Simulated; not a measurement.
# AlNH (quartet): correlated methods under varied settings at distance Al1–H3 = 1.805 Å

What do other methods and options give for AlNH (quartet) at this geometry, and how long do they take?

The runs use an electronic-structure code, Gaussian basis; the settings change from run to run.

13 further runs of the same task are left out: 10 that didn't finish, 3 set aside as unsound or not needed.

### Step 1. The geometry

The geometry derives from a PBE0/def2-TZVP stationary point (not a proven minimum). One bond is set to the value named and the two fragments are kept rigid.

3 atoms, charge 0, spin multiplicity 4.

Atoms are counted from 1 here; the program's logs count them from 0.

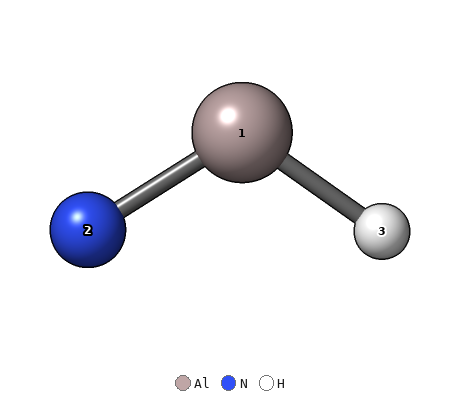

The geometry (aluminium light grey, nitrogen blue, hydrogen white); atoms are numbered from 1 in the order of the file.

Coordinates:

| atom | x (Å) | y (Å) | z (Å) |
| --- | --- | --- | --- |
| Al1 | 0.0000 | -0.1087 | 0.6152 |
| N2 | 0.0000 | 0.1035 | -1.2920 |
| H3 | 0.0000 | 1.4725 | 1.4857 |

### Step 2. MP2 on UHF/def2-SVPD

in.yaml reads:

```yaml
crystal:
  periodic: [false, false, false]
  atoms:
    - {symbol: Al, position_ang: [0.000000, -0.108720, 0.615192]}
    - {symbol: N, position_ang: [0.000000, 0.103468, -1.291976]}
    - {symbol: H, position_ang: [0.000000, 1.472495, 1.485700]}
basis:
  gaussian: {orbitals: def2-SVPD}
magnetization: {spin_polarized: true, initial_magnetization: 3}
correlation: {method: mp2, electrons: valence}
accuracy: high
```

Launch:

```bash
$ dft run in.yaml --threads 1 --pin off --events-out ev --progress --plain --max-ram 2393MiB
```

What it wrote:

```text
Functional definition: HF
  name "HF"
  cite "Fock, Z. Phys. 61, 126 (1930) doi:10.1007/BF01340294"
  parent pbe
  exchange = exact_x
  correlation = 0
994 factors; integrals over basis functions are off by at most 3.9e-9 eV
mean field evaluation 1: about -8073.0922 eV, gradient 8.6e0 eV
mean field evaluation 2: about -8073.1166 eV, gradient 8.6e0 eV
mean field evaluation 4: about -8074.1609 eV, gradient 1.8e0 eV
mean field evaluation 8: about -8074.2568 eV, gradient 3.5e-1 eV
mean field evaluation 16: about -8074.2718 eV, gradient 3.6e-6 eV
mean field evaluation 32: about -8071.3045 eV, gradient 1.2e1 eV
mean field -8074.27183335 eV, -296.7240169378 hartree, gradient 5.8e-8 eV, S^2 3.780129; 7 other end points of the search recorded, 0 dependent functions left out
6 core orbitals not correlated: weight in the atoms' cores, before any rotation towards them, 1.000 or more for the frozen orbitals, at most 0.000 for the correlated occupied ones
reference -8074.27183335 eV, -296.7240169378 hartree; 6, 3 occupied and 40, 43 virtual orbitals, 994 factors
second order -4.03044645 eV of doubles, -0.00000000 eV of singles
Total energy: -8078.30227981 eV, -296.8721331129 hartree
```

Wall time 0.87 s (1 thread of Intel Xeon 6975P-C, shared host).

From the report: ⟨S²⟩ of the determinant 3.780 (pure quartet: 3.75).

### Step 3. CASCI(9,7)/6-31G

in.yaml reads:

```yaml
crystal:
  periodic: [false, false, false]
  atoms:
    - {symbol: Al, position_ang: [0.000000, -0.108720, 0.615192]}
    - {symbol: N, position_ang: [0.000000, 0.103468, -1.291976]}
    - {symbol: H, position_ang: [0.000000, 1.472495, 1.485700]}
basis:
  gaussian: {orbitals: 6-31G}
magnetization: {spin_polarized: false, initial_magnetization: 3}
correlation: {active_space: {window: {electrons: 9, orbitals: 7}, fixed_orbitals: true}}
accuracy: high
output: {forces: true}
```

Same command.

What it wrote:

```text
Functional definition: HF
  name "HF"
  cite "Fock, Z. Phys. 61, 126 (1930) doi:10.1007/BF01340294"
  parent pbe
  exchange = exact_x
  correlation = 0
542 factors; integrals over basis functions are off by at most 3.6e-9 eV
mean field evaluation 1: about -8075.0184 eV, gradient 8.8e0 eV
mean field evaluation 2: about -8075.0554 eV, gradient 8.9e0 eV
mean field evaluation 4: about -8076.0103 eV, gradient 2.5e0 eV
mean field evaluation 8: about -8076.0866 eV, gradient 4.3e-1 eV
mean field evaluation 16: about -8076.1015 eV, gradient 1.8e-5 eV
mean field evaluation 32: about -8074.8971 eV, gradient 4.3e-7 eV
mean field evaluation 64: about -8075.3067 eV, gradient 3.7e0 eV
mean field evaluation 96: about -8075.9030 eV, gradient 5.7e0 eV
mean field -8076.10150535 eV, -296.7912561434 hartree, gradient 2.3e-8 eV, S^2 3.750000; 10 other end points of the search recorded, 0 dependent functions left out
reference -8076.10150535 eV, -296.7912561434 hartree; 12, 9 occupied and 12, 15 virtual orbitals, 542 factors
state -8076.18713055 eV, -296.7944028115 hartree
the calculation of the forces begins
Total energy: -8076.18713055 eV, -296.7944028115 hartree
Atom 0 at     0.000000    -0.108720     0.615192 Å, force     0.000000     1.335894     1.840505 eV/Å
Atom 1 at     0.000000     0.103468    -1.291976 Å, force    -0.000000     0.108499    -1.056189 eV/Å
Atom 2 at     0.000000     1.472495     1.485700 Å, force    -0.000000    -1.444393    -0.784316 eV/Å
Dipole moment:    -0.000000    -0.338282     0.430747 e Å
```

Wall time 0.54 s (1 thread of Intel Xeon 6975P-C, shared host).

From the report: 130 determinants; active occupations 2.00, 2.00, 2.00, 1.00, 1.00, 1.00, 0.01.

### Step 4. NEVPT2(3,5)/6-31G

in.yaml, as its differences from that of step 3:

```diff
@@ -9,4 +9,2 @@
 magnetization: {spin_polarized: false, initial_magnetization: 3}
-correlation: {active_space: {window: {electrons: 9, orbitals: 7}, fixed_orbitals: true}}
-accuracy: high
-output: {forces: true}
+correlation: {method: sc_nevpt2, electrons: outside_noble_gas, active_space: {window: {electrons: 3, orbitals: 5}, states: [{multiplicity: 4, weights: [1, 0.5, 1]}]}}
```

Launched as before.

What it wrote:

```text
Functional definition: HF
  name "HF"
  cite "Fock, Z. Phys. 61, 126 (1930) doi:10.1007/BF01340294"
  parent pbe
  exchange = exact_x
  correlation = 0
516 factors; integrals over basis functions are off by at most 1.0e-7 eV
mean field evaluation 1: about -8075.0241 eV, gradient 8.8e0 eV
mean field evaluation 2: about -8075.0579 eV, gradient 8.9e0 eV
mean field evaluation 4: about -8076.0107 eV, gradient 2.5e0 eV
mean field evaluation 8: about -8076.0867 eV, gradient 4.3e-1 eV
mean field evaluation 16: about -8076.1015 eV, gradient 1.8e-5 eV
mean field evaluation 32: about -8074.0519 eV, gradient 9.0e0 eV
mean field evaluation 64: about -8074.8027 eV, gradient 3.0e0 eV
mean field -8076.10150531 eV, -296.7912561419 hartree, gradient 2.0e-6 eV, S^2 3.750000; 10 other end points of the search recorded, 0 dependent functions left out
reference -8076.10150531 eV, -296.7912561419 hartree; 12, 9 occupied and 12, 15 virtual orbitals, 516 factors
state -8076.03369995 eV, -296.7887643411 hartree
state -8073.37625422 eV, -296.6911050115 hartree
state -8070.46181039 eV, -296.5840011762 hartree
state -8076.03369995 eV, -296.7887643411 hartree; corrected -8078.43225936 eV, -296.8769097733 hartree
state -8073.37625422 eV, -296.6911050115 hartree; corrected -8075.89088396 eV, -296.7835159500 hartree
state -8070.46181039 eV, -296.5840011762 hartree; corrected -8073.22368760 eV, -296.6854982918 hartree
Total energy: -8075.84055557 eV, -296.7816664160 hartree
```

Wall time 0.48 s (1 thread of Intel Xeon 6975P-C, shared host).

From the report: 6 determinants; active occupations (of the averaged states) 1.00, 1.00, 0.40, 0.40, 0.20.

### Step 5. NEVPT2(7,6)/cc-pVDZ

in.yaml reads:

```yaml
crystal:
  periodic: [false, false, false]
  atoms:
    - {symbol: Al, position_ang: [0.000000, -0.108720, 0.615192]}
    - {symbol: N, position_ang: [0.000000, 0.103468, -1.291976]}
    - {symbol: H, position_ang: [0.000000, 1.472495, 1.485700]}
basis:
  gaussian: {orbitals: cc-pVDZ}
magnetization: {spin_polarized: false, initial_magnetization: 3}
correlation: {method: sc_nevpt2, electrons: valence, active_space: {window: {electrons: 7, orbitals: 6}, states: [{multiplicity: 4, weights: [1, 1]}]}}
```

The command is unchanged.

What it wrote:

```text
Functional definition: HF
  name "HF"
  cite "Fock, Z. Phys. 61, 126 (1930) doi:10.1007/BF01340294"
  parent pbe
  exchange = exact_x
  correlation = 0
674 factors; integrals over basis functions are off by at most 1.9e-7 eV
mean field evaluation 1: about -8076.2834 eV, gradient 9.1e0 eV
mean field evaluation 2: about -8076.3102 eV, gradient 9.2e0 eV
mean field evaluation 4: about -8077.3220 eV, gradient 2.3e0 eV
mean field evaluation 8: about -8077.3946 eV, gradient 4.1e-1 eV
mean field evaluation 16: about -8077.4086 eV, gradient 2.7e-6 eV
mean field evaluation 32: about -8076.1602 eV, gradient 7.9e-2 eV
mean field evaluation 64: about -8076.1604 eV, gradient 1.4e-3 eV
mean field -8077.40859855 eV, -296.8392909325 hartree, gradient 2.7e-6 eV, S^2 3.750000; 10 other end points of the search recorded, 0 dependent functions left out
reference -8077.40859855 eV, -296.8392909325 hartree; 12, 9 occupied and 25, 28 virtual orbitals, 674 factors
state -8077.82533209 eV, -296.8546056077 hartree
state -8076.64081933 eV, -296.8110755667 hartree
state -8077.82533209 eV, -296.8546056077 hartree; corrected -8081.30642962 eV, -296.9825335824 hartree
state -8076.64081933 eV, -296.8110755667 hartree; corrected -8080.15468699 eV, -296.9402078212 hartree
state -8077.77134532 eV, -296.8526216303 hartree
state -8076.44287388 eV, -296.8038012054 hartree
state -8077.77134532 eV, -296.8526216303 hartree; corrected -8081.34545097 eV, -296.9839675906 hartree
state -8076.44287388 eV, -296.8038012054 hartree; corrected -8080.12029786 eV, -296.9389440441 hartree
state -8077.77134532 eV, -296.8526216303 hartree; corrected -8081.34545097 eV, -296.9839675906 hartree
state -8076.44287388 eV, -296.8038012054 hartree; corrected -8080.12029786 eV, -296.9389440441 hartree
WARN: the results are in doubt because another end's mean lies 0.126 eV lower, and its corrected mean 0.002 eV higher
Total energy: -8080.73287442 eV, -296.9614558173 hartree
In doubt: another end's mean lies 0.126 eV lower, and its corrected mean 0.002 eV higher
```

Run time: 2.4 s. Hardware: 1 thread of Intel Xeon 6975P-C, shared host.

From the report: 90 determinants; active occupations (of the averaged states) 1.99, 1.50, 1.49, 1.00, 1.00, 0.02. Mind the lines of doubt at the end of the log.

### Step 6. CCSDT(Q) on ROHF/STO-3G

in.yaml reads:

```yaml
crystal:
  periodic: [false, false, false]
  atoms:
    - {symbol: Al, position_ang: [0.000000, -0.108720, 0.615192]}
    - {symbol: N, position_ang: [0.000000, 0.103468, -1.291976]}
    - {symbol: H, position_ang: [0.000000, 1.472495, 1.485700]}
basis:
  gaussian: {orbitals: STO-3G}
magnetization: {spin_polarized: false, initial_magnetization: 3}
correlation: {method: ccsdt_q, electrons: valence, diis_vectors: 12}
output: {forces: true}
```

The command is unchanged.

What it wrote:

```text
Functional definition: HF
  name "HF"
  cite "Fock, Z. Phys. 61, 126 (1930) doi:10.1007/BF01340294"
  parent pbe
  exchange = exact_x
  correlation = 0
243 factors; integrals over basis functions are off by at most 2.7e-8 eV
mean field evaluation 1: about -7977.4546 eV, gradient 1.1e1 eV
mean field evaluation 2: about -7977.4721 eV, gradient 1.1e1 eV
mean field evaluation 4: about -7978.5336 eV, gradient 1.6e0 eV
mean field evaluation 8: about -7978.5985 eV, gradient 2.0e-3 eV
mean field evaluation 16: about -7978.5249 eV, gradient 1.6e0 eV
mean field evaluation 32: about -7976.0844 eV, gradient 3.2e0 eV
mean field evaluation 64: about -7975.9312 eV, gradient 8.9e-1 eV
mean field evaluation 96: about -7971.7888 eV, gradient 1.8e1 eV
mean field evaluation 128: about -7972.6554 eV, gradient 5.0e0 eV
mean field -7978.59675007 eV, -293.2080224781 hartree, gradient 1.7e-6 eV, S^2 3.750000; 5 other end points of the search recorded, 0 dependent functions left out
mean field evaluation 160: about -7978.8470 eV, gradient 2.3e-4 eV
determinant -7978.59675007 eV, -293.2080224781 hartree, with singles and doubles -7980.21548895 eV, -293.2675100344 hartree
determinant -7976.20054409 eV, -293.1199635324 hartree, with singles and doubles -7977.90047730 eV, -293.1824349257 hartree
determinant -7975.95169008 eV, -293.1108183163 hartree, with singles and doubles -7977.52453870 eV, -293.1686194369 hartree
6 core orbitals not correlated: weight in the atoms' cores, before any rotation towards them, 1.000 or more for the frozen orbitals, at most 0.000 for the correlated occupied ones
reference -7978.59675007 eV, -293.2080224781 hartree; 6, 3 occupied and 3, 6 virtual orbitals, 243 factors
second order -0.92413431 eV of doubles, -0.09549586 eV of singles
cycle   1  -1.34762273 eV  change   -3.2e-1 eV  update   7.0e-2
cycle   2  -1.59876981 eV  change   -2.5e-1 eV  update   3.6e-2
cycle   3  -1.65067224 eV  change   -5.2e-2 eV  update   1.8e-2
cycle   4  -1.66486958 eV  change   -1.4e-2 eV  update   8.7e-3
cycle   5  -1.66863277 eV  change   -3.8e-3 eV  update   4.4e-3
cycle   6  -1.66996565 eV  change   -1.3e-3 eV  update   2.6e-3
cycle   7  -1.66847878 eV  change    1.5e-3 eV  update   1.5e-3
cycle   8  -1.66921684 eV  change   -7.4e-4 eV  update   9.4e-4
cycle   9  -1.67031140 eV  change   -1.1e-3 eV  update   4.9e-4
cycle  10  -1.66988039 eV  change    4.3e-4 eV  update   2.4e-4
cycle  11  -1.66965538 eV  change    2.3e-4 eV  update   1.2e-4
cycle  12  -1.66976753 eV  change   -1.1e-4 eV  update   5.2e-5
cycle  13  -1.66974771 eV  change    2.0e-5 eV  update   2.4e-5
cycle  14  -1.66972897 eV  change    1.9e-5 eV  update   1.3e-5
cycle  15  -1.66972852 eV  change    4.6e-7 eV  update   6.5e-6
cycle  16  -1.66973157 eV  change   -3.1e-6 eV  update   2.8e-6
cycle  17  -1.66973241 eV  change   -8.4e-7 eV  update   1.2e-6
cycle  18  -1.66973283 eV  change   -4.2e-7 eV  update   6.7e-7
perturbative correction 0.00029521 eV, 0.0000108487 hartree
the calculation of the forces begins
Total energy: -7980.26618770 eV, -293.2693731791 hartree
Atom 0 at     0.000000    -0.108720     0.615192 Å, force     0.000000     2.511490     2.261854 eV/Å
Atom 1 at     0.000000     0.103468    -1.291976 Å, force    -0.000000     0.199561    -0.610571 eV/Å
Atom 2 at     0.000000     1.472495     1.485700 Å, force     0.000000    -2.711051    -1.651283 eV/Å
Dipole moment:    -0.000000    -0.392263     0.250728 e Å
```

Wall time 2.3 s (1 thread of Intel Xeon 6975P-C, shared host).

From the report: correlation -1.6694 eV; T1 0.034; largest double amplitude 0.07.

### Step 7. CCSDT(Q)/6-31G*

in.yaml, as its differences from that of step 6:

```diff
@@ -7,5 +7,5 @@
 basis:
-  gaussian: {orbitals: STO-3G}
+  gaussian: {orbitals: "6-31G*"}
 magnetization: {spin_polarized: false, initial_magnetization: 3}
-correlation: {method: ccsdt_q, electrons: valence, diis_vectors: 12}
-output: {forces: true}
+hamiltonian: {xc: {name: PBE0}}
+correlation: {method: ccsdt_q, electrons: valence}
```

The command is unchanged.

What it wrote:

```text
Functional definition: PBE0
  name "PBE0"
  cite "Adamo & Barone, J. Chem. Phys. 110, 6158 (1999) doi:10.1063/1.478522"
  cite "Perdew, Burke & Ernzerhof, Phys. Rev. Lett. 77, 3865 (1996) doi:10.1103/PhysRevLett.77.3865"
  parent pbe
  parameter a = 0.25
  parameter kappa = 0.804
  parameter beta = 0.06672455060314922
  exchange = (1 - a)*pbe_x(kappa = kappa, mu = beta*pi^2/3) + a*exact_x
  correlation = pbe_c(beta = beta)
604 factors; integrals over basis functions are off by at most 2.5e-7 eV
mean field evaluation 1: about -8091.4429 eV, gradient 1.9e1 eV
mean field evaluation 2: about -8091.4720 eV, gradient 1.9e1 eV
mean field evaluation 4: about -8092.7339 eV, gradient 6.0e0 eV
mean field evaluation 8: about -8092.9096 eV, gradient 4.6e-1 eV
mean field evaluation 16: about -8092.9111 eV, gradient 4.1e-4 eV
mean field evaluation 32: about -8092.1030 eV, gradient 4.5e0 eV
mean field -8092.91112037 eV, -297.4089981013 hartree, gradient 4.4e-6 eV, S^2 3.750000; 4 other end points of the search recorded, 0 dependent functions left out
mean field evaluation 64: about -8077.1252 eV, gradient 5.0e-1 eV
6 core orbitals not correlated: weight in the atoms' cores, before any rotation towards them, 1.000 or more for the frozen orbitals, at most 0.000 for the correlated occupied ones
reference -8076.61093849 eV, -296.8099774662 hartree; 6, 3 occupied and 24, 27 virtual orbitals, 604 factors
second order -4.00605512 eV of doubles, -0.29197770 eV of singles
cycle   1  -4.67918631 eV  change   -3.8e-1 eV  update   7.2e-2
cycle   2  -4.88199041 eV  change   -2.0e-1 eV  update   3.9e-2
cycle   3  -5.04007530 eV  change   -1.6e-1 eV  update   2.0e-2
cycle   4  -5.04177501 eV  change   -1.7e-3 eV  update   8.8e-3
cycle   5  -5.04187665 eV  change   -1.0e-4 eV  update   5.7e-3
cycle   6  -5.04617218 eV  change   -4.3e-3 eV  update   2.5e-3
cycle   7  -5.04699987 eV  change   -8.3e-4 eV  update   1.6e-3
cycle   8  -5.04678187 eV  change    2.2e-4 eV  update   1.1e-3
cycle   9  -5.04708231 eV  change   -3.0e-4 eV  update   7.8e-4
cycle  10  -5.04688961 eV  change    1.9e-4 eV  update   5.3e-4
cycle  11  -5.04699093 eV  change   -1.0e-4 eV  update   3.8e-4
cycle  12  -5.04713131 eV  change   -1.4e-4 eV  update   2.6e-4
cycle  13  -5.04712196 eV  change    9.3e-6 eV  update   1.7e-4
cycle  14  -5.04712165 eV  change    3.1e-7 eV  update   1.1e-4
cycle  15  -5.04717793 eV  change   -5.6e-5 eV  update   6.7e-5
cycle  16  -5.04717824 eV  change   -3.1e-7 eV  update   4.0e-5
cycle  17  -5.04718376 eV  change   -5.5e-6 eV  update   2.2e-5
cycle  18  -5.04718929 eV  change   -5.5e-6 eV  update   1.4e-5
cycle  19  -5.04718661 eV  change    2.7e-6 eV  update   8.2e-6
cycle  20  -5.04718792 eV  change   -1.3e-6 eV  update   4.8e-6
cycle  21  -5.04718985 eV  change   -1.9e-6 eV  update   2.9e-6
cycle  22  -5.04719043 eV  change   -5.8e-7 eV  update   2.0e-6
cycle  23  -5.04719153 eV  change   -1.1e-6 eV  update   1.1e-6
cycle  24  -5.04719162 eV  change   -9.0e-8 eV  update   7.6e-7
perturbative correction -0.00936086 eV, -0.0003440053 hartree
Total energy: -8081.66749098 eV, -296.9958023426 hartree
```

It took 7 s on 1 thread of Intel Xeon 6975P-C, shared host.

From the report: correlation -5.0566 eV; T1 0.021; largest double amplitude 0.05. The orbitals are Kohn-Sham ones, so correlation energy and T1 don't compare with those on Hartree-Fock orbitals.

### Step 8. The runs in one table

Where basis and cores are those of an earlier FCI/6-31G run (-8079.0730 eV), and the state is the same kind, the miss against it is given. † marks a result that the program doubts.

| level | correlated | functions | energy (eV) | from FCI (meV) | time |
| --- | --- | --- | --- | --- | --- |
| MP2 on UHF/def2-SVPD | valence | 52 | -8078.3023 |  | 0.87 s |
| CASCI(9,7)/6-31G |  | 24 | -8076.1871 | 2885.9 | 0.54 s |
| NEVPT2(3,5)/6-31G (mean of several states) | outside noble gas | 24 | -8075.8406 |  | 0.48 s |
| NEVPT2(7,6)/cc-pVDZ (mean of several states) † | valence | 37 | -8080.7329 |  | 2.4 s |
| CCSDT(Q) on ROHF/STO-3G | valence | 15 | -7980.2662 |  | 2.3 s |
| CCSDT(Q)/6-31G* (on PBE0 orbitals) | valence | 36 | -8081.6675 |  | 7 s |

### Step 9. Summary of results

| quantity | value |
| --- | --- |
| runs | 6 |
| quickest | NEVPT2(3,5)/6-31G (mean of several states), 0.48 s |
| slowest | CCSDT(Q)/6-31G* (on PBE0 orbitals), 7 s |

Total energies in different bases, with other cores or another treatment of relativity can't be set against each other. CCSDT(Q)/6-31G* (on PBE0 orbitals) took 15 times as long as NEVPT2(3,5)/6-31G (mean of several states); the jobs differ in more than the method. Hartree-Fock, CASSCF and CASCI lack dynamic correlation by design.
